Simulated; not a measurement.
# BNH3 (quartet): wave-function methods side by side at distance B1–H4 along a hydrogen transfer = 1.279 Å, cc-pVDZ

Aim: climb from Hartree-Fock through coupled cluster and multireference methods for BNH3 (quartet) at one geometry and basis, and see what each rung misses.

Program: an electronic-structure code, Gaussian basis. Level of theory: cc-pVDZ, core rule «outside noble gas», up to 2 orbitals frozen. These are calculated values, not measurements.

The runs, in order: UHF; CCSD(T) on ROHF; CCSD(T) on UHF; BCCD(T) on ROHF; CISD; CCSDT(Q) on ROHF; CCSDT(Q) on UHF; CASSCF and MRCISD+Q, 5 electrons in 5 orbitals; CASSCF and NEVPT2, 5 electrons in 5 orbitals; CASSCF and MRCISD+Q, 11 electrons in 11 orbitals; CASSCF and NEVPT2, 11 electrons in 11 orbitals.

16 further runs of the same task are left out: 8 for a known fault of the program, 4 that didn't finish, 4 set aside as unsound or not needed.

## (1) The geometry

The geometry derives from fragments relaxed apart (PBE0/def2-TZVP) and kept rigid, so it is no stationary point. A hydrogen atom is moved between rigid fragments.

5 atoms, charge 0, spin multiplicity 4.

Atoms are counted from 1 here; the program's logs count them from 0.

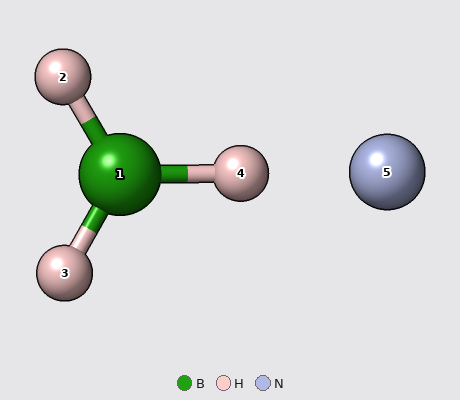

The structure; boron green, hydrogen pink, nitrogen light blue; atoms are numbered from 1 in the order of the file.

In the tables R marks a restricted open-shell determinant and U an unrestricted one; 'valence' is the active space of 11 electrons in 11 orbitals; 'pair' is the active space of 5 electrons in 5 orbitals; energies count from the table's Hartree-Fock row.

## (2) UHF

Input file in.yaml:

```yaml
crystal:
  periodic: [false, false, false]
  atoms:
    - {symbol: B, position_ang: [-1.427838, 0.000000, 0.000000]}
    - {symbol: H, position_ang: [-2.024572, 1.033571, 0.000000]}
    - {symbol: H, position_ang: [-2.024572, -1.033571, 0.000000]}
    - {symbol: H, position_ang: [-0.148838, 0.000000, 0.000000]}
    - {symbol: N, position_ang: [1.404162, 0.000000, 0.000000]}
basis:
  gaussian: {orbitals: cc-pVDZ}
magnetization: {spin_polarized: true, initial_magnetization: 3}
hamiltonian: {xc: hf}
output: {orbitals: {seedname: orbitals}}
```

Started as:

```sh
> dft run in.yaml --threads 1 --pin off --events-out ev --progress --plain --max-ram 2393MiB
```

What it wrote:

```text
Functional definition: HF
  name "HF"
  cite "Fock, Z. Phys. 61, 126 (1930) doi:10.1007/BF01340294"
  parent pbe
  exchange = exact_x
  correlation = 0
399 factors; integrals over basis functions are off by at most 1.2e-3 eV
mean field evaluation 1: about -2195.9105 eV, gradient 9.9e0 eV
mean field evaluation 2: about -2195.9107 eV, gradient 9.9e0 eV
mean field evaluation 4: about -2197.1450 eV, gradient 9.8e-1 eV
mean field evaluation 8: about -2197.1637 eV, gradient 7.0e-4 eV
mean field -2197.16366102 eV, -80.7442752515 hartree, gradient 1.1e-5 eV, S^2 3.761914; 0 other end points of the search recorded, 0 dependent functions left out
reference -2197.16366102 eV, -80.7442752515 hartree; 9, 6 occupied and 34, 37 virtual orbitals, 399 factors
Total energy: -2197.16366102 eV, -80.7442752515 hartree
```

Wall time 0.21 s (1 thread of Arm Neoverse V1, shared host).

From the report: ⟨S²⟩ of the determinant 3.762 (pure quartet: 3.75).

## (3) CCSD(T) on ROHF

in.yaml: that of step 2 with these lines changed.

```diff
@@ -10,4 +10,3 @@
   gaussian: {orbitals: cc-pVDZ}
-magnetization: {spin_polarized: true, initial_magnetization: 3}
-hamiltonian: {xc: hf}
-output: {orbitals: {seedname: orbitals}}
+magnetization: {spin_polarized: false, initial_magnetization: 3}
+correlation: {method: ccsd_t, electrons: outside_noble_gas}
```

Launched as before.

What it wrote, shortened:

```text
Functional definition: HF
  name "HF"
  cite "Fock, Z. Phys. 61, 126 (1930) doi:10.1007/BF01340294"
  parent pbe
[...]
399 factors; integrals over basis functions are off by at most 1.2e-3 eV
[...]
mean field -2197.03324984 eV, -80.7394827291 hartree, gradient 1.9e-6 eV, S^2 3.750000; 0 other end points of the search recorded, 0 dependent functions left out
2 core orbitals not correlated: weight in the atoms' cores, before any rotation towards them, 1.000 or more for the frozen orbitals, at most 0.000 for the correlated occupied ones
reference -2197.03324984 eV, -80.7394827291 hartree; 7, 4 occupied and 34, 37 virtual orbitals, 399 factors
second order -4.69657981 eV of doubles, -0.07540402 eV of singles
cycle   1  -5.62258567 eV  change   -8.5e-1 eV  update   5.8e-2
[...]
cycle  10  -5.89947740 eV  change    9.6e-7 eV  update   1.2e-5
perturbative correction -0.08496644 eV, -0.0031224589 hartree
Total energy: -2203.01769368 eV, -80.9594069837 hartree
```

It took 0.93 s on 1 thread of Arm Neoverse V1, shared host.

From the report: correlation -5.9844 eV; T1 0.018; largest double amplitude 0.04.

## (4) CCSD(T) on UHF

in.yaml: that of step 3 with these lines changed.

```diff
@@ -10,3 +10,3 @@
   gaussian: {orbitals: cc-pVDZ}
-magnetization: {spin_polarized: false, initial_magnetization: 3}
+magnetization: {spin_polarized: true, initial_magnetization: 3}
 correlation: {method: ccsd_t, electrons: outside_noble_gas}
```

Same command.

What it wrote, shortened:

```text
Functional definition: HF
  name "HF"
  cite "Fock, Z. Phys. 61, 126 (1930) doi:10.1007/BF01340294"
  parent pbe
[...]
399 factors; integrals over basis functions are off by at most 1.2e-3 eV
[...]
mean field -2197.16366102 eV, -80.7442752515 hartree, gradient 3.0e-6 eV, S^2 3.761914; 0 other end points of the search recorded, 0 dependent functions left out
2 core orbitals not correlated: weight in the atoms' cores, before any rotation towards them, 1.000 or more for the frozen orbitals, at most 0.000 for the correlated occupied ones
reference -2197.16366102 eV, -80.7442752515 hartree; 7, 4 occupied and 34, 37 virtual orbitals, 399 factors
second order -4.66410666 eV of doubles, -0.00000000 eV of singles
cycle   1  -5.49561786 eV  change   -8.3e-1 eV  update   5.6e-2
[...]
cycle  10  -5.77159133 eV  change    1.4e-6 eV  update   1.0e-5
perturbative correction -0.08415758 eV, -0.0030927341 hartree
Total energy: -2203.01940993 eV, -80.9594700549 hartree
```

It took 0.93 s on 1 thread of Arm Neoverse V1, shared host.

From the report: ⟨S²⟩ of the determinant 3.762 (pure quartet: 3.75); correlation -5.8557 eV; T1 0.010; largest double amplitude 0.04.

## (5) BCCD(T) on ROHF

in.yaml: that of step 4 with these lines changed.

```diff
@@ -10,3 +10,3 @@
   gaussian: {orbitals: cc-pVDZ}
-magnetization: {spin_polarized: true, initial_magnetization: 3}
-correlation: {method: ccsd_t, electrons: outside_noble_gas}
+magnetization: {spin_polarized: false, initial_magnetization: 3}
+correlation: {method: bccd_t, electrons: outside_noble_gas}
```

Same command.

What it wrote, shortened:

```text
Functional definition: HF
  name "HF"
  cite "Fock, Z. Phys. 61, 126 (1930) doi:10.1007/BF01340294"
  parent pbe
[...]
399 factors; integrals over basis functions are off by at most 1.2e-3 eV
[...]
mean field -2197.03324984 eV, -80.7394827291 hartree, gradient 1.9e-6 eV, S^2 3.750000; 0 other end points of the search recorded, 0 dependent functions left out
2 core orbitals not correlated: weight in the atoms' cores, before any rotation towards them, 1.000 or more for the frozen orbitals, at most 0.000 for the correlated occupied ones
reference -2197.03324984 eV, -80.7394827291 hartree; 7, 4 occupied and 34, 37 virtual orbitals, 399 factors
second order -4.69657981 eV of doubles, -0.07540402 eV of singles
cycle   1  -5.63811403 eV  change   -8.6e-1 eV  update   5.8e-2
[...]
cycle  10  -5.89663877 eV  change   -3.1e-6 eV  update   1.0e-5
perturbative correction -0.08764549 eV, -0.0032209123 hartree
Total energy: -2203.01753410 eV, -80.9594011192 hartree
```

It took 1.2 s on 1 thread of Arm Neoverse V1, shared host.

From the report: correlation -5.9843 eV; largest double amplitude 0.04.

## (6) CISD

in.yaml: that of step 5 with these lines changed.

```diff
@@ -11,2 +11,2 @@
 magnetization: {spin_polarized: false, initial_magnetization: 3}
-correlation: {method: bccd_t, electrons: outside_noble_gas}
+correlation: {active_space: {ras: {orbitals: [4, 3, 34], electrons: 11, max_holes: 2, max_particles: 2}, fixed_orbitals: true}}
```

Same command.

What it wrote:

```text
Functional definition: HF
  name "HF"
  cite "Fock, Z. Phys. 61, 126 (1930) doi:10.1007/BF01340294"
  parent pbe
  exchange = exact_x
  correlation = 0
399 factors; integrals over basis functions are off by at most 1.2e-3 eV
mean field evaluation 1: about -2195.1691 eV, gradient 1.2e1 eV
mean field evaluation 2: about -2195.1692 eV, gradient 1.2e1 eV
mean field evaluation 4: about -2196.9705 eV, gradient 2.4e0 eV
mean field evaluation 8: about -2197.0332 eV, gradient 7.6e-4 eV
mean field -2197.03324984 eV, -80.7394827291 hartree, gradient 1.9e-6 eV, S^2 3.750000; 0 other end points of the search recorded, 0 dependent functions left out
reference -2197.03324984 eV, -80.7394827291 hartree; 9, 6 occupied and 34, 37 virtual orbitals, 399 factors
state -2202.58575970 eV, -80.9435337026 hartree
Total energy: -2202.58575970 eV, -80.9435337026 hartree
```

Wall time 12 s (1 thread of Arm Neoverse V1, shared host).

From the report: 63,968 determinants.

## (7) CCSDT(Q) on ROHF

in.yaml: that of step 6 with these lines changed.

```diff
@@ -11,2 +11,2 @@
 magnetization: {spin_polarized: false, initial_magnetization: 3}
-correlation: {active_space: {ras: {orbitals: [4, 3, 34], electrons: 11, max_holes: 2, max_particles: 2}, fixed_orbitals: true}}
+correlation: {method: ccsdt_q, electrons: outside_noble_gas}
```

Same command.

What it wrote, shortened:

```text
Functional definition: HF
  name "HF"
  cite "Fock, Z. Phys. 61, 126 (1930) doi:10.1007/BF01340294"
  parent pbe
[...]
777 factors; integrals over basis functions are off by at most 2.2e-7 eV
[...]
mean field -2197.03325934 eV, -80.7394830783 hartree, gradient 1.9e-6 eV, S^2 3.750000; 0 other end points of the search recorded, 0 dependent functions left out
2 core orbitals not correlated: weight in the atoms' cores, before any rotation towards them, 1.000 or more for the frozen orbitals, at most 0.000 for the correlated occupied ones
reference -2197.03325934 eV, -80.7394830783 hartree; 7, 4 occupied and 34, 37 virtual orbitals, 777 factors
second order -4.69659439 eV of doubles, -0.07540373 eV of singles
cycle   1  -5.62257070 eV  change   -8.5e-1 eV  update   6.1e-2
[...]
cycle  17  -6.00291581 eV  change    9.9e-7 eV  update   6.8e-7
perturbative correction -0.00305294 eV, -0.0001121933 hartree
Total energy: -2203.03922809 eV, -80.9601983587 hartree
```

It took 35 s on 1 thread of Arm Neoverse V1, shared host; peak memory 0.59 GiB.

From the report: correlation -6.0060 eV; T1 0.019; largest double amplitude 0.04.

## (8) CCSDT(Q) on UHF

in.yaml: that of step 7 with these lines changed.

```diff
@@ -10,3 +10,3 @@
   gaussian: {orbitals: cc-pVDZ}
-magnetization: {spin_polarized: false, initial_magnetization: 3}
+magnetization: {spin_polarized: true, initial_magnetization: 3}
 correlation: {method: ccsdt_q, electrons: outside_noble_gas}
```

Launched as before.

What it wrote, shortened:

```text
Functional definition: HF
  name "HF"
  cite "Fock, Z. Phys. 61, 126 (1930) doi:10.1007/BF01340294"
  parent pbe
[...]
777 factors; integrals over basis functions are off by at most 2.2e-7 eV
[...]
mean field -2197.16366985 eV, -80.7442755759 hartree, gradient 3.0e-6 eV, S^2 3.761914; 0 other end points of the search recorded, 0 dependent functions left out
2 core orbitals not correlated: weight in the atoms' cores, before any rotation towards them, 1.000 or more for the frozen orbitals, at most 0.000 for the correlated occupied ones
reference -2197.16366985 eV, -80.7442755759 hartree; 7, 4 occupied and 34, 37 virtual orbitals, 777 factors
second order -4.66412113 eV of doubles, -0.00000000 eV of singles
cycle   1  -5.49560355 eV  change   -8.3e-1 eV  update   6.0e-2
[...]
cycle  17  -5.87429832 eV  change    6.7e-7 eV  update   9.5e-7
perturbative correction -0.00310193 eV, -0.0001139936 hartree
Total energy: -2203.04107009 eV, -80.9602660509 hartree
```

Wall time 29 s (1 thread of Arm Neoverse V1, shared host); peak memory 0.46 GiB.

From the report: ⟨S²⟩ of the determinant 3.762 (pure quartet: 3.75); correlation -5.8774 eV; T1 0.010; largest double amplitude 0.04.

[end of part 1 of 2]
